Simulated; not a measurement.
# AlSiH₃ (triplet): PBE, r2SCAN, PBE0, B3LYP, CAM-B3LYP over vertical spin and charge gaps and displaced geometries, cc-pVDZ, part 2 of 3

Gaussian basis; cc-pVDZ, all electrons in the functionals. The steps go on from the part before.

**15. r2SCAN, displaced geometry v2**

Input file in.yaml:

```yaml
crystal:
  periodic: [false, false, false]
  atoms:
    - {symbol: Si, position_ang: [0.080077, -0.088457, 1.196306]}
    - {symbol: Al, position_ang: [-0.084797, 0.053200, -1.177187]}
    - {symbol: H, position_ang: [-0.008176, 1.066001, 2.124650]}
    - {symbol: H, position_ang: [0.074932, 1.388931, -1.868386]}
    - {symbol: H, position_ang: [-0.028126, -1.414270, -2.078335]}
basis:
  gaussian: {orbitals: cc-pVDZ}
magnetization: {spin_polarized: true, initial_magnetization: 2}
hamiltonian: {xc: {name: r2SCAN}}
output: {forces: true}
```

The run is started by

```sh
$ dft run in.yaml --threads 1 --pin off --events-out ev --progress --plain --max-ram 2393MiB
```

What it wrote:

```text
Functional definition: r2SCAN
  name "r2SCAN"
  cite "Furness, Kaplan, Ning, Perdew & Sun, J. Phys. Chem. Lett. 11, 8208 (2020) doi:10.1021/acs.jpclett.0c02405"
  cite "Furness, Kaplan, Ning, Perdew & Sun, J. Phys. Chem. Lett. 11, 9248 (2020) doi:10.1021/acs.jpclett.0c03077"
  parent r2scan
  parameter k0 = 0.174
  parameter k1 = 0.065
  parameter a1 = 4.9479
  exchange = r2scan_x(k0 = k0, k1 = k1, a1 = a1)
  correlation = r2scan_c
665 factors; their error is unknown
mean field evaluation 1: about -14518.2509 eV, gradient 8.3e0 eV
mean field evaluation 2: about -14518.7597 eV, gradient 4.1e0 eV
mean field evaluation 4: about -14518.9544 eV, gradient 3.7e-1 eV
mean field evaluation 8: about -14518.9294 eV, gradient 5.5e-2 eV
mean field evaluation 16: about -14518.9294 eV, gradient 4.0e-5 eV
mean field -14518.92939891 eV, -533.5608141261 hartree, gradient 4.0e-5 eV, S^2 2.010016; 0 other end points of the search recorded, 0 dependent functions left out
the calculation of the forces begins
reference -14518.92941366 eV, -533.5608146680 hartree; 16, 14 occupied and 35, 37 virtual orbitals, 665 factors
Total energy: -14518.92941366 eV, -533.5608146680 hartree
Atom 0 at     0.080077    -0.088457     1.196306 Å, force    -0.113321    -0.345790    -0.137494 eV/Å
Atom 1 at    -0.084797     0.053200    -1.177187 Å, force     0.288725    -2.204888    -0.329498 eV/Å
Atom 2 at    -0.008176     1.066001     2.124650 Å, force     0.017281     0.336040     0.286689 eV/Å
Atom 3 at     0.074932     1.388931    -1.868386 Å, force    -0.038256     1.114275    -0.541595 eV/Å
Atom 4 at    -0.028126    -1.414270    -2.078335 Å, force    -0.154430     1.100363     0.721899 eV/Å
Dipole moment:    -0.065314     0.083373     0.069646 e Å
```

Run time: 7 s. Hardware: 1 thread of Arm Neoverse N1, shared host.

From the report: ⟨S²⟩ of the determinant 2.010 (pure triplet: 2.00).

From charge 0, triplet: +17.0 kJ/mol.

**16. PBE0, charge 0, triplet**

Input file in.yaml:

```yaml
crystal:
  periodic: [false, false, false]
  atoms:
    - {symbol: Si, position_ang: [0.000000, -0.088069, 1.200716]}
    - {symbol: Al, position_ang: [0.000000, 0.045214, -1.184371]}
    - {symbol: H, position_ang: [0.000000, 1.090439, 2.125646]}
    - {symbol: H, position_ang: [0.000000, 1.468638, -1.885604]}
    - {symbol: H, position_ang: [0.000000, -1.315430, -1.992670]}
basis:
  gaussian: {orbitals: cc-pVDZ}
magnetization: {spin_polarized: true, initial_magnetization: 2}
hamiltonian: {xc: {name: PBE0}}
output: {forces: true, orbitals: {seedname: orbitals}}
```

Same command.

What it wrote:

```text
Functional definition: PBE0
  name "PBE0"
  cite "Adamo & Barone, J. Chem. Phys. 110, 6158 (1999) doi:10.1063/1.478522"
  cite "Perdew, Burke & Ernzerhof, Phys. Rev. Lett. 77, 3865 (1996) doi:10.1103/PhysRevLett.77.3865"
  parent pbe
  parameter a = 0.25
  parameter kappa = 0.804
  parameter beta = 0.06672455060314922
  exchange = (1 - a)*pbe_x(kappa = kappa, mu = beta*pi^2/3) + a*exact_x
  correlation = pbe_c(beta = beta)
494 factors; integrals over basis functions are off by at most 1.2e-3 eV
mean field evaluation 1: about -14513.6445 eV, gradient 6.6e0 eV
mean field evaluation 2: about -14514.0279 eV, gradient 2.2e0 eV
mean field evaluation 4: about -14514.0781 eV, gradient 7.6e-1 eV
mean field evaluation 8: about -14514.1302 eV, gradient 4.9e-2 eV
mean field evaluation 16: about -14514.1303 eV, gradient 5.2e-5 eV
mean field -14514.13030676 eV, -533.3844507425 hartree, gradient 5.6e-5 eV, S^2 2.006189; 0 other end points of the search recorded, 0 dependent functions left out
the calculation of the forces begins
reference -14514.13033764 eV, -533.3844518772 hartree; 16, 14 occupied and 35, 37 virtual orbitals, 494 factors
Total energy: -14514.13033764 eV, -533.3844518772 hartree
Atom 0 at     0.000000    -0.088069     1.200716 Å, force    -0.000000    -0.153139    -0.048595 eV/Å
Atom 1 at     0.000000     0.045214    -1.184371 Å, force     0.000000    -0.015651     0.020315 eV/Å
Atom 2 at     0.000000     1.090439     2.125646 Å, force     0.000000     0.158585     0.138442 eV/Å
Atom 3 at     0.000000     1.468638    -1.885604 Å, force    -0.000000     0.120619    -0.049115 eV/Å
Atom 4 at     0.000000    -1.315430    -1.992670 Å, force     0.000000    -0.110415    -0.061046 eV/Å
Dipole moment:     0.000000     0.012567     0.016834 e Å
```

It took 3.9 s on 1 thread of Arm Neoverse N1, shared host.

From the report: ⟨S²⟩ of the determinant 2.006 (pure triplet: 2.00).

**17. PBE0, charge 0, singlet**

Edit in.yaml of step 16 so:

```diff
@@ -10,4 +10,4 @@
   gaussian: {orbitals: cc-pVDZ}
-magnetization: {spin_polarized: true, initial_magnetization: 2}
+magnetization: {spin_polarized: true, initial_magnetization: 0}
 hamiltonian: {xc: {name: PBE0}}
-output: {forces: true, orbitals: {seedname: orbitals}}
+output: {orbitals: {seedname: orbitals}}
```

The command is unchanged.

What it wrote, shortened:

```text
Functional definition: PBE0
  name "PBE0"
  cite "Adamo & Barone, J. Chem. Phys. 110, 6158 (1999) doi:10.1063/1.478522"
  cite "Perdew, Burke & Ernzerhof, Phys. Rev. Lett. 77, 3865 (1996) doi:10.1103/PhysRevLett.77.3865"
  parent pbe
[...]
494 factors; integrals over basis functions are off by at most 1.2e-3 eV
[...]
mean field -14513.87400207 eV, -533.3750317191 hartree, gradient 2.5e-6 eV, S^2 0.974295; 9 other end points of the search recorded, 0 dependent functions left out
reference -14513.87403205 eV, -533.3750328206 hartree; 15, 15 occupied and 36, 36 virtual orbitals, 494 factors
Total energy: -14513.87403205 eV, -533.3750328206 hartree
```

It took 18 s on 1 thread of Arm Neoverse N1, shared host.

From the report: ⟨S²⟩ of the determinant 0.974 (pure singlet: 0.00). The determinant is far from a pure spin state, so its energy mixes those of several spin states (harmless only where they are near-degenerate, as at dissociation).

From charge 0, triplet: +24.7 kJ/mol.

**18. PBE0, charge 0, quintet**

Edit in.yaml of step 17 so:

```diff
@@ -10,4 +10,4 @@
   gaussian: {orbitals: cc-pVDZ}
-magnetization: {spin_polarized: true, initial_magnetization: 0}
+magnetization: {spin_polarized: true, initial_magnetization: 4}
 hamiltonian: {xc: {name: PBE0}}
-output: {orbitals: {seedname: orbitals}}
+output: {forces: true, orbitals: {seedname: orbitals}}
```

Launched as before.

What it wrote:

```text
Functional definition: PBE0
  name "PBE0"
  cite "Adamo & Barone, J. Chem. Phys. 110, 6158 (1999) doi:10.1063/1.478522"
  cite "Perdew, Burke & Ernzerhof, Phys. Rev. Lett. 77, 3865 (1996) doi:10.1103/PhysRevLett.77.3865"
  parent pbe
  parameter a = 0.25
  parameter kappa = 0.804
  parameter beta = 0.06672455060314922
  exchange = (1 - a)*pbe_x(kappa = kappa, mu = beta*pi^2/3) + a*exact_x
  correlation = pbe_c(beta = beta)
494 factors; integrals over basis functions are off by at most 1.2e-3 eV
mean field evaluation 1: about -14508.3046 eV, gradient 7.2e0 eV
mean field evaluation 2: about -14506.6351 eV, gradient 1.3e1 eV
mean field evaluation 4: about -14508.9971 eV, gradient 6.4e-1 eV
mean field evaluation 8: about -14509.0767 eV, gradient 7.7e-2 eV
mean field evaluation 16: about -14509.0769 eV, gradient 2.6e-3 eV
mean field evaluation 32: about -14508.5726 eV, gradient 3.8e0 eV
mean field evaluation 64: about -14509.0229 eV, gradient 2.0e0 eV
mean field -14509.07691304 eV, -533.1987419488 hartree, gradient 1.4e-5 eV, S^2 6.012640; 4 other end points of the search recorded, 0 dependent functions left out
the calculation of the forces begins
reference -14509.07694628 eV, -533.1987431701 hartree; 17, 13 occupied and 34, 38 virtual orbitals, 494 factors
Total energy: -14509.07694628 eV, -533.1987431701 hartree
Atom 0 at     0.000000    -0.088069     1.200716 Å, force    -0.000000    -1.344892     1.641185 eV/Å
Atom 1 at     0.000000     0.045214    -1.184371 Å, force     0.000000     2.060791    -1.591980 eV/Å
Atom 2 at     0.000000     1.090439     2.125646 Å, force    -0.000000     0.488477    -0.200321 eV/Å
Atom 3 at     0.000000     1.468638    -1.885604 Å, force     0.000000    -0.007236     0.005618 eV/Å
Atom 4 at     0.000000    -1.315430    -1.992670 Å, force    -0.000000    -1.197140     0.145498 eV/Å
Dipole moment:    -0.000000    -0.174603     0.438182 e Å
```

Wall time 9.5 s (1 thread of Arm Neoverse N1, shared host).

From the report: ⟨S²⟩ of the determinant 6.013 (pure quintet: 6.00).

From charge 0, triplet: +487.6 kJ/mol.

**19. PBE0, charge 1, doublet**

Edit in.yaml of step 18 so:

```diff
@@ -10,3 +10,4 @@
   gaussian: {orbitals: cc-pVDZ}
-magnetization: {spin_polarized: true, initial_magnetization: 4}
+total_charge: 1
+magnetization: {spin_polarized: true, initial_magnetization: 1}
 hamiltonian: {xc: {name: PBE0}}
```

The command is unchanged.

What it wrote:

```text
Functional definition: PBE0
  name "PBE0"
  cite "Adamo & Barone, J. Chem. Phys. 110, 6158 (1999) doi:10.1063/1.478522"
  cite "Perdew, Burke & Ernzerhof, Phys. Rev. Lett. 77, 3865 (1996) doi:10.1103/PhysRevLett.77.3865"
  parent pbe
  parameter a = 0.25
  parameter kappa = 0.804
  parameter beta = 0.06672455060314922
  exchange = (1 - a)*pbe_x(kappa = kappa, mu = beta*pi^2/3) + a*exact_x
  correlation = pbe_c(beta = beta)
494 factors; integrals over basis functions are off by at most 1.2e-3 eV
mean field evaluation 1: about -14505.1288 eV, gradient 8.3e0 eV
mean field evaluation 2: about -14505.6634 eV, gradient 3.8e0 eV
mean field evaluation 4: about -14505.8307 eV, gradient 9.8e-1 eV
mean field evaluation 8: about -14505.8865 eV, gradient 4.5e-2 eV
mean field evaluation 16: about -14505.8865 eV, gradient 7.9e-5 eV
mean field -14505.88649567 eV, -533.0814962729 hartree, gradient 1.6e-5 eV, S^2 0.755004; 1 other end points of the search recorded, 0 dependent functions left out
the calculation of the forces begins
reference -14505.88652637 eV, -533.0814974011 hartree; 15, 14 occupied and 36, 37 virtual orbitals, 494 factors
Total energy: -14505.88652637 eV, -533.0814974011 hartree
Atom 0 at     0.000000    -0.088069     1.200716 Å, force    -0.000000    -0.162507     1.654057 eV/Å
Atom 1 at     0.000000     0.045214    -1.184371 Å, force     0.000000    -0.021985    -2.454347 eV/Å
Atom 2 at     0.000000     1.090439     2.125646 Å, force     0.000000     0.115879     0.115325 eV/Å
Atom 3 at     0.000000     1.468638    -1.885604 Å, force    -0.000000     0.144457     0.354835 eV/Å
Atom 4 at     0.000000    -1.315430    -1.992670 Å, force     0.000000    -0.075843     0.330131 eV/Å
Dipole moment:     0.000000     0.031562     0.472833 e Å
```

Wall time 4.3 s (1 thread of Arm Neoverse N1, shared host).

From the report: ⟨S²⟩ of the determinant 0.755 (pure doublet: 0.75).

From charge 0, triplet: +795.4 kJ/mol.

Orbitals, density, ELF and potential are computed afterwards from the orbital file.

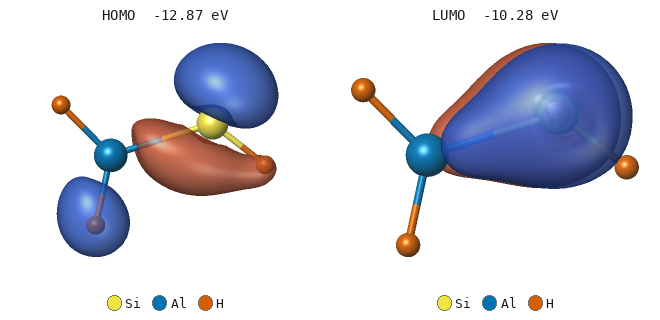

Frontier orbitals at PBE0/cc-pVDZ (alpha spin); each surface holds 70 % of the orbital's density, blue and red mark the sign.

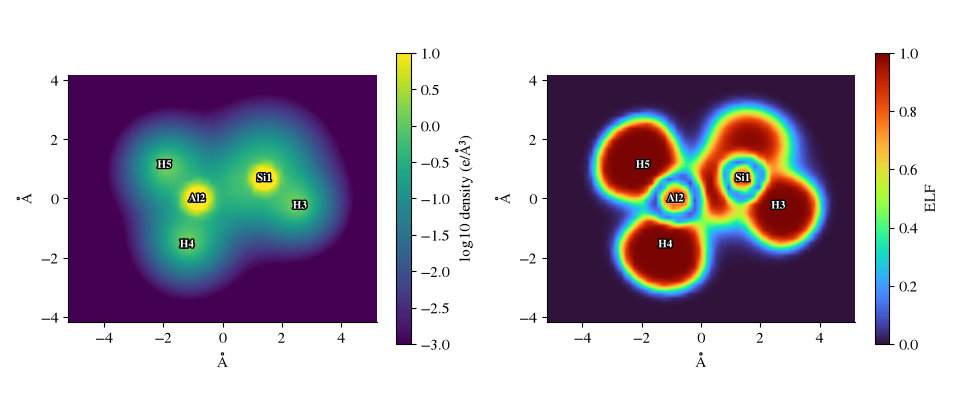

Density (left) and ELF (right) in a plane through or near 5 of the atoms.

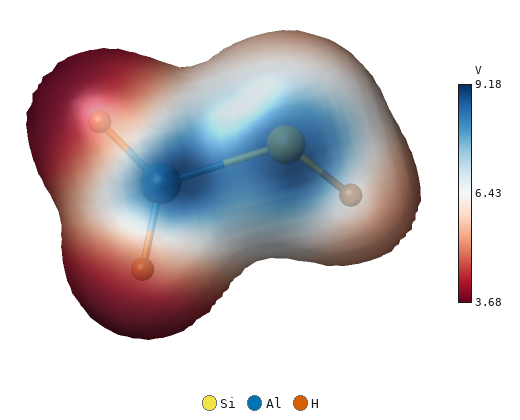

Electrostatic potential on the surface of density 0.002 e/bohr³; red is low, blue high. It runs from 3.68 to 9.18 V.

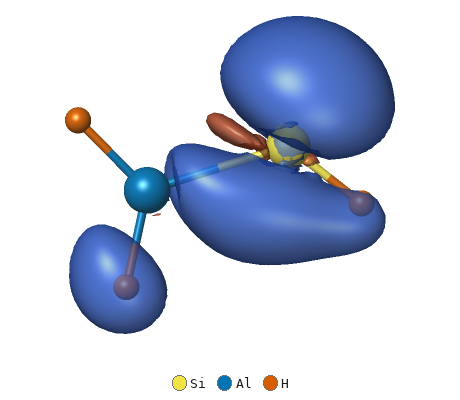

Spin density at ±0.01 e/Å³ (alpha excess blue, beta excess red).

**20. PBE0, charge 1, quartet**

Edit in.yaml of step 19 so:

```diff
@@ -11,3 +11,3 @@
 total_charge: 1
-magnetization: {spin_polarized: true, initial_magnetization: 1}
+magnetization: {spin_polarized: true, initial_magnetization: 3}
 hamiltonian: {xc: {name: PBE0}}
```

Launched as before.

What it wrote:

```text
Functional definition: PBE0
  name "PBE0"
  cite "Adamo & Barone, J. Chem. Phys. 110, 6158 (1999) doi:10.1063/1.478522"
  cite "Perdew, Burke & Ernzerhof, Phys. Rev. Lett. 77, 3865 (1996) doi:10.1103/PhysRevLett.77.3865"
  parent pbe
  parameter a = 0.25
  parameter kappa = 0.804
  parameter beta = 0.06672455060314922
  exchange = (1 - a)*pbe_x(kappa = kappa, mu = beta*pi^2/3) + a*exact_x
  correlation = pbe_c(beta = beta)
494 factors; integrals over basis functions are off by at most 1.2e-3 eV
mean field evaluation 1: about -14502.7582 eV, gradient 8.6e0 eV
mean field evaluation 2: about -14502.2921 eV, gradient 1.1e1 eV
mean field evaluation 4: about -14503.6467 eV, gradient 1.3e0 eV
mean field evaluation 8: about -14503.7575 eV, gradient 4.6e-1 eV
mean field evaluation 16: about -14503.7758 eV, gradient 4.5e-2 eV
mean field evaluation 32: about -14503.7760 eV, gradient 2.0e-5 eV
mean field -14503.77595031 eV, -533.0039351614 hartree, gradient 1.4e-6 eV, S^2 3.757588; 3 other end points of the search recorded, 0 dependent functions left out
the calculation of the forces begins
reference -14503.77598231 eV, -533.0039363374 hartree; 16, 13 occupied and 35, 38 virtual orbitals, 494 factors
Total energy: -14503.77598231 eV, -533.0039363374 hartree
Atom 0 at     0.000000    -0.088069     1.200716 Å, force    -0.000000    -1.481119     1.038188 eV/Å
Atom 1 at     0.000000     0.045214    -1.184371 Å, force     0.000000     1.535446    -1.675401 eV/Å
Atom 2 at     0.000000     1.090439     2.125646 Å, force     0.000000     0.755914    -0.069091 eV/Å
Atom 3 at     0.000000     1.468638    -1.885604 Å, force    -0.000000     0.086476     0.289248 eV/Å
Atom 4 at     0.000000    -1.315430    -1.992670 Å, force     0.000000    -0.896717     0.417057 eV/Å
Dipole moment:     0.000000    -0.025462     0.053798 e Å
```

It took 11 s on 1 thread of Arm Neoverse N1, shared host.

From the report: ⟨S²⟩ of the determinant 3.758 (pure quartet: 3.75).

From charge 0, triplet: +999.0 kJ/mol.

**21. PBE0, displaced geometry v1**

Input file in.yaml:

```yaml
crystal:
  periodic: [false, false, false]
  atoms:
    - {symbol: Si, position_ang: [0.002236, -0.080919, 1.208554]}
    - {symbol: Al, position_ang: [0.001402, 0.036221, -1.187686]}
    - {symbol: H, position_ang: [0.049366, 1.140756, 2.079718]}
    - {symbol: H, position_ang: [-0.053410, 1.456141, -1.901730]}
    - {symbol: H, position_ang: [-0.095795, -1.311748, -2.060285]}
basis:
  gaussian: {orbitals: cc-pVDZ}
magnetization: {spin_polarized: true, initial_magnetization: 2}
hamiltonian: {xc: {name: PBE0}}
output: {orbitals: {seedname: orbitals}}
```

Same command.

What it wrote, shortened:

```text
Functional definition: PBE0
  name "PBE0"
  cite "Adamo & Barone, J. Chem. Phys. 110, 6158 (1999) doi:10.1063/1.478522"
  cite "Perdew, Burke & Ernzerhof, Phys. Rev. Lett. 77, 3865 (1996) doi:10.1103/PhysRevLett.77.3865"
  parent pbe
[...]
494 factors; integrals over basis functions are off by at most 1.2e-3 eV
[...]
mean field -14514.12051707 eV, -533.3840909780 hartree, gradient 6.2e-5 eV, S^2 2.006122; 0 other end points of the search recorded, 0 dependent functions left out
reference -14514.12054796 eV, -533.3840921135 hartree; 16, 14 occupied and 35, 37 virtual orbitals, 494 factors
Total energy: -14514.12054796 eV, -533.3840921135 hartree
```

Wall time 3.4 s (1 thread of Arm Neoverse N1, shared host).

From the report: ⟨S²⟩ of the determinant 2.006 (pure triplet: 2.00).

From charge 0, triplet: +0.9 kJ/mol.

**22. PBE0, displaced geometry v2**

Input file in.yaml:

```yaml
crystal:
  periodic: [false, false, false]
  atoms:
    - {symbol: Si, position_ang: [0.080077, -0.088457, 1.196306]}
    - {symbol: Al, position_ang: [-0.084797, 0.053200, -1.177187]}
    - {symbol: H, position_ang: [-0.008176, 1.066001, 2.124650]}
    - {symbol: H, position_ang: [0.074932, 1.388931, -1.868386]}
    - {symbol: H, position_ang: [-0.028126, -1.414270, -2.078335]}
basis:
  gaussian: {orbitals: cc-pVDZ}
magnetization: {spin_polarized: true, initial_magnetization: 2}
hamiltonian: {xc: {name: PBE0}}
output: {forces: true, orbitals: {seedname: orbitals}}
```

Launched as before.

What it wrote:

```text
Functional definition: PBE0
  name "PBE0"
  cite "Adamo & Barone, J. Chem. Phys. 110, 6158 (1999) doi:10.1063/1.478522"
  cite "Perdew, Burke & Ernzerhof, Phys. Rev. Lett. 77, 3865 (1996) doi:10.1103/PhysRevLett.77.3865"
  parent pbe
  parameter a = 0.25
  parameter kappa = 0.804
  parameter beta = 0.06672455060314922
  exchange = (1 - a)*pbe_x(kappa = kappa, mu = beta*pi^2/3) + a*exact_x
  correlation = pbe_c(beta = beta)
493 factors; integrals over basis functions are off by at most 1.4e-3 eV
mean field evaluation 1: about -14513.4546 eV, gradient 6.7e0 eV
mean field evaluation 2: about -14513.8466 eV, gradient 2.3e0 eV
mean field evaluation 4: about -14513.9021 eV, gradient 7.1e-1 eV
mean field evaluation 8: about -14513.9536 eV, gradient 5.0e-2 eV
mean field evaluation 16: about -14513.9537 eV, gradient 6.1e-5 eV
mean field -14513.95370800 eV, -533.3779608580 hartree, gradient 6.5e-5 eV, S^2 2.006440; 0 other end points of the search recorded, 0 dependent functions left out
the calculation of the forces begins
reference -14513.95373891 eV, -533.3779619939 hartree; 16, 14 occupied and 35, 37 virtual orbitals, 493 factors
Total energy: -14513.95373891 eV, -533.3779619939 hartree
Atom 0 at     0.080077    -0.088457     1.196306 Å, force    -0.112884    -0.372751    -0.160409 eV/Å
Atom 1 at    -0.084797     0.053200    -1.177187 Å, force     0.291058    -2.212969    -0.315446 eV/Å
Atom 2 at    -0.008176     1.066001     2.124650 Å, force     0.015454     0.354809     0.296966 eV/Å
Atom 3 at     0.074932     1.388931    -1.868386 Å, force    -0.037790     1.142034    -0.551083 eV/Å
Atom 4 at    -0.028126    -1.414270    -2.078335 Å, force    -0.155838     1.088877     0.729972 eV/Å
Dipole moment:    -0.066433     0.083244     0.064049 e Å
```

It took 3.6 s on 1 thread of Arm Neoverse N1, shared host.

From the report: ⟨S²⟩ of the determinant 2.006 (pure triplet: 2.00).

From charge 0, triplet: +17.0 kJ/mol.

**23. B3LYP, charge 0, triplet**

Input file in.yaml:

```yaml
crystal:
  periodic: [false, false, false]
  atoms:
    - {symbol: Si, position_ang: [0.000000, -0.088069, 1.200716]}
    - {symbol: Al, position_ang: [0.000000, 0.045214, -1.184371]}
    - {symbol: H, position_ang: [0.000000, 1.090439, 2.125646]}
    - {symbol: H, position_ang: [0.000000, 1.468638, -1.885604]}
    - {symbol: H, position_ang: [0.000000, -1.315430, -1.992670]}
basis:
  gaussian: {orbitals: cc-pVDZ}
magnetization: {spin_polarized: true, initial_magnetization: 2}
hamiltonian: {xc: {name: B3LYP}}
```

Same command.

What it wrote, shortened:

```text
Functional definition: B3LYP
  name "B3LYP"
  cite "Stephens, Devlin, Chabalowski & Frisch, J. Phys. Chem. 98, 11623 (1994) doi:10.1021/j100096a001"
  cite "Becke, Phys. Rev. A 38, 3098 (1988) doi:10.1103/PhysRevA.38.3098"
  cite "Lee, Yang & Parr, Phys. Rev. B 37, 785 (1988) doi:10.1103/PhysRevB.37.785"
  cite "Vosko, Wilk & Nusair, Can. J. Phys. 58, 1200 (1980) doi:10.1139/p80-159"
[...]
494 factors; integrals over basis functions are off by at most 1.2e-3 eV
[...]
mean field -14521.75553573 eV, -533.6646727388 hartree, gradient 1.0e-5 eV, S^2 2.004047; 0 other end points of the search recorded, 0 dependent functions left out
reference -14521.75577839 eV, -533.6646816561 hartree; 16, 14 occupied and 35, 37 virtual orbitals, 494 factors
Total energy: -14521.75577839 eV, -533.6646816561 hartree
```

Run time: 3.1 s. Hardware: 1 thread of Arm Neoverse N1, shared host.

From the report: ⟨S²⟩ of the determinant 2.004 (pure triplet: 2.00).

**24. B3LYP, charge 0, singlet**

Edit in.yaml of step 23 so:

```diff
@@ -10,3 +10,3 @@
   gaussian: {orbitals: cc-pVDZ}
-magnetization: {spin_polarized: true, initial_magnetization: 2}
+magnetization: {spin_polarized: true, initial_magnetization: 0}
 hamiltonian: {xc: {name: B3LYP}}
```

The command is unchanged.

What it wrote, shortened:

```text
Functional definition: B3LYP
  name "B3LYP"
  cite "Stephens, Devlin, Chabalowski & Frisch, J. Phys. Chem. 98, 11623 (1994) doi:10.1021/j100096a001"
  cite "Becke, Phys. Rev. A 38, 3098 (1988) doi:10.1103/PhysRevA.38.3098"
  cite "Lee, Yang & Parr, Phys. Rev. B 37, 785 (1988) doi:10.1103/PhysRevB.37.785"
  cite "Vosko, Wilk & Nusair, Can. J. Phys. 58, 1200 (1980) doi:10.1139/p80-159"
[...]
494 factors; integrals over basis functions are off by at most 1.2e-3 eV
[...]
mean field -14521.57344403 eV, -533.6579809921 hartree, gradient 9.6e-6 eV, S^2 0.957513; 9 other end points of the search recorded, 0 dependent functions left out
reference -14521.57368693 eV, -533.6579899184 hartree; 15, 15 occupied and 36, 36 virtual orbitals, 494 factors
Total energy: -14521.57368693 eV, -533.6579899184 hartree
```

Run time: 19 s. Hardware: 1 thread of Arm Neoverse N1, shared host.

From the report: ⟨S²⟩ of the determinant 0.958 (pure singlet: 0.00). The determinant is far from a pure spin state, so its energy mixes those of several spin states (harmless only where they are near-degenerate, as at dissociation).

From charge 0, triplet: +17.6 kJ/mol.

**25. B3LYP, charge 0, quintet**

Edit in.yaml of step 24 so:

```diff
@@ -10,3 +10,3 @@
   gaussian: {orbitals: cc-pVDZ}
-magnetization: {spin_polarized: true, initial_magnetization: 0}
+magnetization: {spin_polarized: true, initial_magnetization: 4}
 hamiltonian: {xc: {name: B3LYP}}
```

Same command.

What it wrote, shortened:

```text
Functional definition: B3LYP
  name "B3LYP"
  cite "Stephens, Devlin, Chabalowski & Frisch, J. Phys. Chem. 98, 11623 (1994) doi:10.1021/j100096a001"
  cite "Becke, Phys. Rev. A 38, 3098 (1988) doi:10.1103/PhysRevA.38.3098"
  cite "Lee, Yang & Parr, Phys. Rev. B 37, 785 (1988) doi:10.1103/PhysRevB.37.785"
  cite "Vosko, Wilk & Nusair, Can. J. Phys. 58, 1200 (1980) doi:10.1139/p80-159"
[...]
494 factors; integrals over basis functions are off by at most 1.2e-3 eV
[...]
mean field -14516.53889743 eV, -533.4729648172 hartree, gradient 6.2e-6 eV, S^2 6.010605; 4 other end points of the search recorded, 0 dependent functions left out
reference -14516.53914848 eV, -533.4729740430 hartree; 17, 13 occupied and 34, 38 virtual orbitals, 494 factors
Total energy: -14516.53914848 eV, -533.4729740430 hartree
```

Run time: 9.5 s. Hardware: 1 thread of Arm Neoverse N1, shared host.

From the report: ⟨S²⟩ of the determinant 6.011 (pure quintet: 6.00).

From charge 0, triplet: +503.3 kJ/mol.

[end of part 2 of 3]
